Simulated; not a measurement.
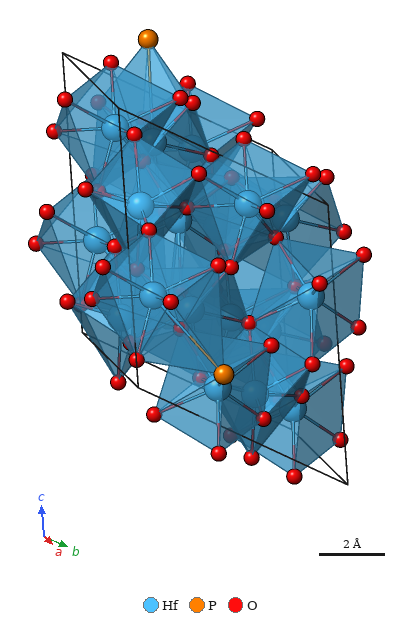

**Figure 1.** The structure as given in the input (polyhedral view of the cell of the calculation, seen slightly off an axis; polyhedra are completed across the faces of the cell). An atom can appear more than once, as a periodic image.

Geometry relaxation of Hf16PO31 (part 1 of 3)

System: Hf16PO31 (defect cell, 48 atoms in the cell).
Method: DFT PBE, scalar-relativistic, plane waves, PAW, spin-polarised.

The structure derives from a Materials Project entry.

The program's output
```
settings of this run that can trade accuracy for cost: output.eigenvalues: false. Do not mix this run's numbers with those of runs without the same settings; the input reference describes each key
Engine: dft, x86_64-unknown-linux-gnu
Pseudopotentials: kind: paw
Pseudopotential: Hf, paw, valence charge 26, recommended cutoff 420 eV (normal), Hf.paw
Pseudopotential: P, paw, valence charge 5, recommended cutoff 420 eV (normal), P.paw
Pseudopotential: O, paw, valence charge 6, recommended cutoff 420 eV (normal), O.paw
Functional definition: PBE
  parameter kappa = 0.804
  parameter beta = 0.06672455060314922
  exchange = pbe_x(kappa = kappa, mu = beta*pi^2/3)
  correlation = pbe_c(beta = beta)
Crystal: 48 atoms, lattice volume = 525.859 Å³
Basis set: ecut = 420 eV, 10293 PW (Γ), exchange–correlation on 120×120×120 points (8 copies of the dense FFT grid, shifted against one another)
Bands: 366, of which v1, the nominal top of the filled ones, is band 304 counted from 1 (303 counted from 0)
Symmetry: 1 space group operations
Space group: P1 (ITA 1), of the structure as read, at distance tolerance 8.1e-5 Å
Magnetic group: BNS 1.1 (UNI 1), of the structure as read, at distance tolerance 8.1e-5 Å
k-points: 8
Non-local potential: Hf, projectors of the file, l = 0: 3, l = 1: 2, l = 2: 2, l = 3: 3
Non-local potential: P, projectors of the file, l = 0: 2, l = 1: 2, l = 2: 2
Non-local potential: O, projectors of the file, l = 0: 2, l = 1: 2, l = 2: 1
PAW form: soft (Blöchl's): semilocal exchange-correlation on the pseudo side does not see the compensation charge
PAW one-centre angular grid: Hf, 590 points (default); XC on 64 Gauss nodes
PAW one-centre angular grid: P, 110 points (default); XC on 64 Gauss nodes
PAW one-centre angular grid: O, 110 points (default); XC on 64 Gauss nodes
Initial density: superposition of atomic densities (chi_scale 0.1, normalization cell, long waves kept (reshape's long-wave potential 0.25 eV rms))
Starting moments: Σ|m| = 2 μB on 4 of 48 sites
Initial wavefunctions: pseudopotential atomic-orbital guess
Functional: x = pbe(κ = 0.804, μ = 0.2195149727645171), c = pbe(β = 0.06672455060314922)
SCF iter   1: F=—  HF=-269966.028698 eV  |F-HF|=—  |Δ(HF+E_count)|=         —  Δρ=4.56e-2 (↑4.35e-2 ↓4.56e-2)  dr2=4.49e1  dr2_m=8.59e-2  M=0.994 μB ∫|m|=1.193 μB  β_m=0.30  ethr=3.10e-3  ⟨swp⟩=5.2  Hψ=18186  notcnv=0  defer=715
Mixer restart at iter 1: flushing history
preconditioner: auto → Resta (q_TF=auto, 2.794 Å⁻¹)  ε∞=5.2  [insulator: Δε(μ)=0.140 eV  Ē_g=18.907 eV  σ=0.050 eV  W_gap=0.95  n_scr=192 (ndim 8)  ℏωp=38.8 eV  f_vac=0.000  D(μ)=0.42/eV (n_scr^D=0)  ε∞_Penn≈5.2]
spin=Collinear: Resta preconditioning applied to the charge; magnetization (m = ρ↑ − ρ↓) channel mixes plain (no charge-response kernel on spin).
SCF iter   2: F=—  HF=-269963.789514 eV  |F-HF|=—  |Δ(HF+E_count)|=    2.24e0  Δρ=3.01e-2 (↑2.85e-2 ↓3.01e-2)  dr2=2.08e1  dr2_m=5.57e-2  M=0.999 μB ∫|m|=1.139 μB  β_m=0.54  ethr=3.10e-3  ⟨swp⟩=3.8  Hψ=11432  notcnv=0  defer=928
SCF iter   3: F=—  HF=-269962.828628 eV  |F-HF|=—  |Δ(HF+E_count)|=   9.61e-1  Δρ=1.14e-2 (↑1.08e-2 ↓1.14e-2)  dr2=3.11e0  dr2_m=9.10e-3  M=1.000 μB ∫|m|=1.063 μB  β_m=0.54  ethr=3.10e-3  ⟨swp⟩=3.0  Hψ=8602  notcnv=0  defer=904
SCF iter   4: F=—  HF=-269962.233132 eV  |F-HF|=—  |Δ(HF+E_count)|=   5.95e-1  Δρ=4.22e-3 (↑4.20e-3 ↓4.22e-3)  dr2=2.66e-1  dr2_m=1.33e-3  M=1.000 μB ∫|m|=1.066 μB  β_m=0.77  ethr=5.13e-4  ⟨swp⟩=3.3  Hψ=11156  notcnv=0  defer=892
SCF iter   5: F=—  HF=-269962.479455 eV  |F-HF|=—  |Δ(HF+E_count)|=         —  Δρ=1.83e-3 (↑1.83e-3 ↓1.82e-3)  dr2=7.07e-2  dr2_m=2.09e-4  M=1.000 μB ∫|m|=1.074 μB  β_m=0.77  ethr=4.38e-5  ⟨swp⟩=2.2  Hψ=10210  notcnv=0  defer=894
Mixer restart at iter 5: flushing history
SCF iter   6: F=—  HF=-269962.474276 eV  |F-HF|=—  |Δ(HF+E_count)|=   5.18e-3  Δρ=1.23e-3 (↑1.19e-3 ↓1.23e-3)  dr2=1.88e-2  dr2_m=7.64e-5  M=1.000 μB ∫|m|=1.076 μB  β_m=0.63  ethr=1.16e-5  ⟨swp⟩=2.0  Hψ=10801  notcnv=0  defer=894
SCF iter   7: F=—  HF=-269962.459606 eV  |F-HF|=—  |Δ(HF+E_count)|=   1.47e-2  Δρ=4.69e-4 (↑4.47e-4 ↓4.69e-4)  dr2=5.10e-3  dr2_m=3.33e-5  M=1.000 μB ∫|m|=1.077 μB  β_m=0.79  ethr=3.09e-6  ⟨swp⟩=2.0  Hψ=10712  notcnv=0  defer=894
SCF iter   8: F=—  HF=-269962.463029 eV  |F-HF|=—  |Δ(HF+E_count)|=   3.42e-3  Δρ=3.38e-4 (↑3.33e-4 ↓3.38e-4)  dr2=2.40e-3  dr2_m=4.94e-6  M=1.000 μB ∫|m|=1.078 μB  β_m=0.68  ethr=8.40e-7  ⟨swp⟩=2.0  Hψ=9750  notcnv=0  defer=894
SCF iter   9: F=—  HF=-269962.462932 eV  |F-HF|=—  |Δ(HF+E_count)|=   9.64e-5  Δρ=5.19e-5 (↑5.19e-5 ↓5.09e-5)  dr2=8.30e-5  dr2_m=4.29e-7  M=1.000 μB ∫|m|=1.078 μB  β_m=0.82  ethr=3.95e-7  ⟨swp⟩=2.0  Hψ=10504  notcnv=0  defer=894
SCF iter  10: F=—  HF=-269962.462969 eV  |F-HF|=—  |Δ(HF+E_count)|=   3.67e-5  Δρ=2.16e-5 (↑2.04e-5 ↓2.16e-5)  dr2=7.90e-6  dr2_m=2.46e-8  M=1.000 μB ∫|m|=1.078 μB  β_m=0.85  ethr=1.37e-8  ⟨swp⟩=2.0  Hψ=10698  notcnv=0  defer=894
SCF iter  11: F=-269962.462965 eV  HF=-269962.462972 eV  |F-HF|=7.20e-6  |Δ(HF+E_count)|=   3.40e-6  Δρ=1.41e-5 (↑1.38e-5 ↓1.41e-5)  dr2=3.29e-6  dr2_m=4.68e-9  M=1.000 μB ∫|m|=1.078 μB  ethr=1.30e-9  ⟨swp⟩=2.1  Hψ=19242  notcnv=0
SCF 1 converged in 11 iterations: F = -269962.462965 eV  dr2 = 3.29e-6
  greatest PAW one-centre occupation: 0.999 electrons in one spin orbital (limit 2), on the Hf atom at site 9 (counted from 0), in its partial waves of l = 0
relax step   1: F+E_penalty+E_count = -269962.46296509 eV  Δ(F+E_penalty+E_count) = +0.000e0 eV  max|allowed force component| = 9.563e0 eV/Å  Δτ_max = 0.0000 Å  (11 SCF iters, dr2 threshold 6.25e-5 eV, accepted)
Initial density: handed on by an earlier stage of this run
Starting moments: Σ|m| = 2 μB on 4 of 48 sites; this step starts from the density that it was given
Initial wavefunctions: those handed on with the density
iter 1 solved again at ethr=1.48e-4 eV; its pass at ethr=3.10e-3 eV (dr2=8.98e-1 eV) is discarded
SCF iter   1: F=—  HF=-269965.293168 eV  |F-HF|=—  |Δ(HF+E_count)|=         —  Δρ=9.06e-3 (↑7.44e-3 ↓9.06e-3)  dr2=8.96e-1  dr2_m=6.76e-2  M=1.000 μB ∫|m|=1.113 μB  β_m=0.30  ethr=1.48e-4  ⟨swp⟩=1.0  Hψ=21051  notcnv=0  defer=883
preconditioner: auto → Resta (q_TF=auto, 2.794 Å⁻¹)  ε∞=5.6  [insulator: Δε(μ)=0.671 eV  Ē_g=18.120 eV  σ=0.050 eV  W_gap=1.00  n_scr=192 (ndim 8)  ℏωp=38.8 eV  f_vac=0.033  D(μ)=0.00/eV (n_scr^D=0)  ε∞_Penn≈5.6]
spin=Collinear: Resta preconditioning applied to the charge; magnetization (m = ρ↑ − ρ↓) channel mixes plain (no charge-response kernel on spin).
SCF iter   2: F=—  HF=-269965.389143 eV  |F-HF|=—  |Δ(HF+E_count)|=   9.60e-2  Δρ=6.22e-3 (↑5.25e-3 ↓6.22e-3)  dr2=4.16e-1  dr2_m=3.62e-2  M=1.000 μB ∫|m|=1.104 μB  β_m=0.60  ethr=1.48e-4  ⟨swp⟩=2.0  Hψ=8681  notcnv=0  defer=887
SCF iter   3: F=—  HF=-269965.465477 eV  |F-HF|=—  |Δ(HF+E_count)|=   7.63e-2  Δρ=1.00e-3 (↑1.00e-3 ↓8.92e-4)  dr2=1.23e-2  dr2_m=8.94e-4  M=1.000 μB ∫|m|=1.089 μB  β_m=0.60  ethr=6.86e-5  ⟨swp⟩=2.5  Hψ=11473  notcnv=0  defer=892
SCF iter   4: F=—  HF=-269965.463779 eV  |F-HF|=—  |Δ(HF+E_count)|=   1.70e-3  Δρ=3.36e-4 (↑3.36e-4 ↓3.23e-4)  dr2=1.94e-3  dr2_m=1.15e-4  M=1.000 μB ∫|m|=1.089 μB  β_m=0.71  ethr=2.03e-6  ⟨swp⟩=2.0  Hψ=10488  notcnv=0  defer=892
SCF iter   5: F=—  HF=-269965.464680 eV  |F-HF|=—  |Δ(HF+E_count)|=   9.02e-4  Δρ=1.24e-4 (↑1.09e-4 ↓1.24e-4)  dr2=2.10e-4  dr2_m=1.19e-5  M=1.000 μB ∫|m|=1.089 μB  β_m=0.65  ethr=3.20e-7  ⟨swp⟩=2.0  Hψ=10504  notcnv=0  defer=892
iter 6 did not close the SCF: its close was put off for a magnetic moment that had not settled (scf_convergence_deferred on its scf_iter line)
SCF iter   6: F=-269965.464710 eV  HF=-269965.464726 eV  |F-HF|=1.60e-5  |Δ(HF+E_count)|=   4.56e-5  Δρ=6.23e-5 (↑4.97e-5 ↓6.23e-5)  dr2=5.36e-5  dr2_m=3.78e-6  M=1.000 μB ∫|m|=1.090 μB  β_m=0.72  ethr=1.65e-8  ⟨swp⟩=3.0  Hψ=22492  notcnv=0
SCF iter   7: F=-269965.464730 eV  HF=-269965.464733 eV  |F-HF|=3.09e-6  |Δ(HF+E_count)|=   7.23e-6  Δρ=2.74e-5 (↑2.12e-5 ↓2.74e-5)  dr2=1.17e-5  dr2_m=5.73e-7  M=1.000 μB ∫|m|=1.090 μB  ethr=8.84e-9  ⟨swp⟩=2.0  Hψ=17423  notcnv=0
SCF 2 converged in 7 iterations: F = -269965.464730 eV  dr2 = 1.17e-5
  greatest PAW one-centre occupation: 0.999 electrons in one spin orbital (limit 2), on the Hf atom at site 10 (counted from 0), in its partial waves of l = 0
relax step   2: F+E_penalty+E_count = -269965.46473020 eV  Δ(F+E_penalty+E_count) = -3.002e0 eV  max|allowed force component| = 2.067e0 eV/Å  Δτ_max = 0.1948 Å  (7 SCF iters, dr2 threshold 1.00e-4 eV, accepted)
iter 1 solved again at ethr=1.17e-4 eV; its pass at ethr=3.10e-3 eV (dr2=7.07e-1 eV) is discarded
SCF iter   1: F=—  HF=-269966.690846 eV  |F-HF|=—  |Δ(HF+E_count)|=         —  Δρ=8.41e-3 (↑7.45e-3 ↓8.41e-3)  dr2=7.05e-1  dr2_m=3.79e-2  M=1.000 μB ∫|m|=1.109 μB  β_m=0.30  ethr=1.17e-4  ⟨swp⟩=1.0  Hψ=19292  notcnv=0  defer=872
preconditioner: auto → Resta (q_TF=auto, 2.794 Å⁻¹)  ε∞=5.6  [insulator: Δε(μ)=0.757 eV  Ē_g=18.105 eV  σ=0.050 eV  W_gap=1.00  n_scr=192 (ndim 8)  ℏωp=38.8 eV  f_vac=0.031  D(μ)=0.00/eV (n_scr^D=0)  ε∞_Penn≈5.6]
spin=Collinear: Resta preconditioning applied to the charge; magnetization (m = ρ↑ − ρ↓) channel mixes plain (no charge-response kernel on spin).
SCF iter   2: F=—  HF=-269966.673355 eV  |F-HF|=—  |Δ(HF+E_count)|=   1.75e-2  Δρ=5.93e-3 (↑5.30e-3 ↓5.93e-3)  dr2=3.44e-1  dr2_m=2.04e-2  M=1.000 μB ∫|m|=1.104 μB  β_m=0.63  ethr=1.16e-4  ⟨swp⟩=2.0  Hψ=7512  notcnv=0  defer=888
SCF iter   3: F=—  HF=-269966.679340 eV  |F-HF|=—  |Δ(HF+E_count)|=   5.98e-3  Δρ=9.35e-4 (↑8.70e-4 ↓9.35e-4)  dr2=1.39e-2  dr2_m=3.93e-4  M=1.000 μB ∫|m|=1.097 μB  β_m=0.65  ethr=5.67e-5  ⟨swp⟩=2.5  Hψ=10592  notcnv=0  defer=888
SCF iter   4: F=—  HF=-269966.679596 eV  |F-HF|=—  |Δ(HF+E_count)|=   2.57e-4  Δρ=3.48e-4 (↑3.37e-4 ↓3.48e-4)  dr2=2.63e-3  dr2_m=4.00e-5  M=1.000 μB ∫|m|=1.098 μB  β_m=0.73  ethr=2.28e-6  ⟨swp⟩=2.0  Hψ=10232  notcnv=0  defer=888
SCF iter   5: F=—  HF=-269966.680060 eV  |F-HF|=—  |Δ(HF+E_count)|=   4.64e-4  Δρ=1.06e-4 (↑9.90e-5 ↓1.06e-4)  dr2=2.72e-4  dr2_m=3.53e-6  M=1.000 μB ∫|m|=1.098 μB  β_m=0.81  ethr=4.34e-7  ⟨swp⟩=2.0  Hψ=9801  notcnv=0  defer=888
SCF iter   6: F=—  HF=-269966.680155 eV  |F-HF|=—  |Δ(HF+E_count)|=   9.46e-5  Δρ=6.67e-5 (↑6.56e-5 ↓6.67e-5)  dr2=9.37e-5  dr2_m=3.01e-7  M=1.000 μB ∫|m|=1.098 μB  β_m=0.69  ethr=4.49e-8  ⟨swp⟩=2.0  Hψ=10712  notcnv=0  defer=888
SCF iter   7: F=-269966.680118 eV  HF=-269966.680136 eV  |F-HF|=1.82e-5  |Δ(HF+E_count)|=   1.83e-5  Δρ=2.75e-5 (↑2.58e-5 ↓2.75e-5)  dr2=2.59e-5  dr2_m=9.14e-8  M=1.000 μB ∫|m|=1.098 μB  ethr=1.54e-8  ⟨swp⟩=2.6  Hψ=19264  notcnv=0
SCF 3 converged in 7 iterations: F = -269966.680118 eV  dr2 = 2.59e-5
relax step   3: F+E_penalty+E_count = -269966.68011823 eV  Δ(F+E_penalty+E_count) = -1.215e0 eV  max|allowed force component| = 8.188e-1 eV/Å  Δτ_max = 0.1647 Å  (7 SCF iters, dr2 threshold 1.00e-4 eV, accepted)
SCF iter   1: F=—  HF=-269967.051865 eV  |F-HF|=—  |Δ(HF+E_count)|=         —  Δρ=5.79e-3 (↑4.53e-3 ↓5.79e-3)  dr2=4.59e-1  dr2_m=2.29e-2  M=1.000 μB ∫|m|=1.097 μB  β_m=0.30  ethr=5.75e-4  ⟨swp⟩=5.0  Hψ=12244  notcnv=0  defer=890
preconditioner: auto → Resta (q_TF=auto, 2.794 Å⁻¹)  ε∞=5.6  [insulator: Δε(μ)=0.695 eV  Ē_g=18.117 eV  σ=0.050 eV  W_gap=1.00  n_scr=192 (ndim 8)  ℏωp=38.8 eV  f_vac=0.029  D(μ)=0.00/eV (n_scr^D=0)  ε∞_Penn≈5.6]
spin=Collinear: Resta preconditioning applied to the charge; magnetization (m = ρ↑ − ρ↓) channel mixes plain (no charge-response kernel on spin).
SCF iter   2: F=—  HF=-269967.019277 eV  |F-HF|=—  |Δ(HF+E_count)|=   3.26e-2  Δρ=4.12e-3 (↑3.23e-3 ↓4.12e-3)  dr2=2.26e-1  dr2_m=1.24e-2  M=1.000 μB ∫|m|=1.095 μB  β_m=0.65  ethr=7.57e-5  ⟨swp⟩=2.0  Hψ=8389  notcnv=0  defer=890
SCF iter   3: F=—  HF=-269966.999875 eV  |F-HF|=—  |Δ(HF+E_count)|=   1.94e-2  Δρ=8.10e-4 (↑6.77e-4 ↓8.10e-4)  dr2=9.86e-3  dr2_m=2.71e-4  M=1.000 μB ∫|m|=1.095 μB  β_m=0.63  ethr=3.73e-5  ⟨swp⟩=2.9  Hψ=8730  notcnv=0  defer=890
SCF iter   4: F=—  HF=-269966.999215 eV  |F-HF|=—  |Δ(HF+E_count)|=   6.59e-4  Δρ=2.83e-4 (↑2.74e-4 ↓2.83e-4)  dr2=1.39e-3  dr2_m=3.13e-5  M=1.000 μB ∫|m|=1.096 μB  β_m=0.74  ethr=1.62e-6  ⟨swp⟩=2.0  Hψ=9526  notcnv=0  defer=890
SCF iter   5: F=—  HF=-269966.999418 eV  |F-HF|=—  |Δ(HF+E_count)|=   2.03e-4  Δρ=1.01e-4 (↑9.01e-5 ↓1.01e-4)  dr2=1.73e-4  dr2_m=2.36e-6  M=1.000 μB ∫|m|=1.096 μB  β_m=0.74  ethr=2.29e-7  ⟨swp⟩=2.0  Hψ=9568  notcnv=0  defer=890
SCF iter   6: F=—  HF=-269966.999452 eV  |F-HF|=—  |Δ(HF+E_count)|=   3.42e-5  Δρ=4.40e-5 (↑4.21e-5 ↓4.40e-5)  dr2=4.55e-5  dr2_m=2.60e-7  M=1.000 μB ∫|m|=1.096 μB  β_m=0.75  ethr=2.85e-8  ⟨swp⟩=2.0  Hψ=10520  notcnv=0  defer=890
SCF iter   7: F=-269966.999457 eV  HF=-269966.999464 eV  |F-HF|=6.67e-6  |Δ(HF+E_count)|=   1.19e-5  Δρ=1.83e-5 (↑1.77e-5 ↓1.83e-5)  dr2=1.12e-5  dr2_m=2.94e-8  M=1.000 μB ∫|m|=1.096 μB  ethr=6.90e-9  ⟨swp⟩=2.1  Hψ=19460  notcnv=0
SCF 4 converged in 7 iterations: F = -269966.999457 eV  dr2 = 1.12e-5
  greatest PAW one-centre occupation: 0.999 electrons in one spin orbital (limit 2), on the Hf atom at site 13 (counted from 0), in its partial waves of l = 0
relax step   4: F+E_penalty+E_count = -269966.99945741 eV  Δ(F+E_penalty+E_count) = -3.193e-1 eV  max|allowed force component| = 5.053e-1 eV/Å  Δτ_max = 0.2000 Å  (7 SCF iters, dr2 threshold 4.19e-5 eV, accepted)
SCF iter   1: F=—  HF=-269967.110045 eV  |F-HF|=—  |Δ(HF+E_count)|=         —  Δρ=5.07e-3 (↑4.18e-3 ↓5.07e-3)  dr2=3.76e-1  dr2_m=1.56e-2  M=1.000 μB ∫|m|=1.102 μB  β_m=0.30  ethr=5.79e-4  ⟨swp⟩=4.6  Hψ=12686  notcnv=0  defer=889
preconditioner: auto → Resta (q_TF=auto, 2.794 Å⁻¹)  ε∞=5.6  [insulator: Δε(μ)=0.688 eV  Ē_g=18.094 eV  σ=0.050 eV  W_gap=1.00  n_scr=192 (ndim 8)  ℏωp=38.8 eV  f_vac=0.026  D(μ)=0.00/eV (n_scr^D=0)  ε∞_Penn≈5.6]
spin=Collinear: Resta preconditioning applied to the charge; magnetization (m = ρ↑ − ρ↓) channel mixes plain (no charge-response kernel on spin).
SCF iter   2: F=—  HF=-269967.077486 eV  |F-HF|=—  |Δ(HF+E_count)|=   3.26e-2  Δρ=3.58e-3 (↑2.96e-3 ↓3.58e-3)  dr2=1.81e-1  dr2_m=8.39e-3  M=1.000 μB ∫|m|=1.099 μB  β_m=0.63  ethr=6.19e-5  ⟨swp⟩=2.0  Hψ=6886  notcnv=0  defer=889
SCF iter   3: F=—  HF=-269967.056187 eV  |F-HF|=—  |Δ(HF+E_count)|=   2.13e-2  Δρ=7.18e-4 (↑6.09e-4 ↓7.18e-4)  dr2=7.41e-3  dr2_m=2.15e-4  M=1.000 μB ∫|m|=1.100 μB  β_m=0.62  ethr=2.99e-5  ⟨swp⟩=2.5  Hψ=9972  notcnv=0  defer=889
SCF iter   4: F=—  HF=-269967.055643 eV  |F-HF|=—  |Δ(HF+E_count)|=   5.44e-4  Δρ=2.45e-4 (↑2.41e-4 ↓2.45e-4)  dr2=1.03e-3  dr2_m=2.71e-5  M=1.000 μB ∫|m|=1.101 μB  β_m=0.73  ethr=1.22e-6  ⟨swp⟩=2.0  Hψ=9421  notcnv=0  defer=889
SCF iter   5: F=—  HF=-269967.055818 eV  |F-HF|=—  |Δ(HF+E_count)|=   1.76e-4  Δρ=9.53e-5 (↑8.40e-5 ↓9.53e-5)  dr2=1.45e-4  dr2_m=2.17e-6  M=1.000 μB ∫|m|=1.102 μB  β_m=0.69  ethr=1.70e-7  ⟨swp⟩=2.0  Hψ=10552  notcnv=0  defer=889
SCF iter   6: F=—  HF=-269967.055827 eV  |F-HF|=—  |Δ(HF+E_count)|=   8.61e-6  Δρ=3.64e-5 (↑3.59e-5 ↓3.64e-5)  dr2=3.08e-5  dr2_m=2.45e-7  M=1.000 μB ∫|m|=1.102 μB  β_m=0.74  ethr=2.39e-8  ⟨swp⟩=2.0  Hψ=10552  notcnv=0  defer=889
SCF iter   7: F=-269967.055835 eV  HF=-269967.055840 eV  |F-HF|=5.35e-6  |Δ(HF+E_count)|=   1.33e-5  Δρ=1.77e-5 (↑1.75e-5 ↓1.77e-5)  dr2=9.22e-6  dr2_m=1.82e-8  M=1.000 μB ∫|m|=1.102 μB  ethr=5.07e-9  ⟨swp⟩=2.0  Hψ=19425  notcnv=0
SCF 5 converged in 7 iterations: F = -269967.055835 eV  dr2 = 9.22e-6
  greatest PAW one-centre occupation: 0.999 electrons in one spin orbital (limit 2), on the Hf atom at site 14 (counted from 0), in its partial waves of l = 0
relax step   5: F+E_penalty+E_count = -269967.05583489 eV  Δ(F+E_penalty+E_count) = -5.638e-2 eV  max|allowed force component| = 2.940e-1 eV/Å  Δτ_max = 0.1646 Å  (7 SCF iters, dr2 threshold 4.00e-5 eV, accepted)
```

Timing: the run behind this (48 atoms in its input) needed 7.3 min on 4 threads of Intel Xeon Platinum 8259CL (Skylake/Cascade Lake), with a peak memory of 5 GiB. Command: `dft run input.yaml --threads 4 --pin off --max-ram 10240MiB --backend cpu --events-out ev --progress --plain --runs-dir out`. The host was shared, so the time is rough. The program was a development build.
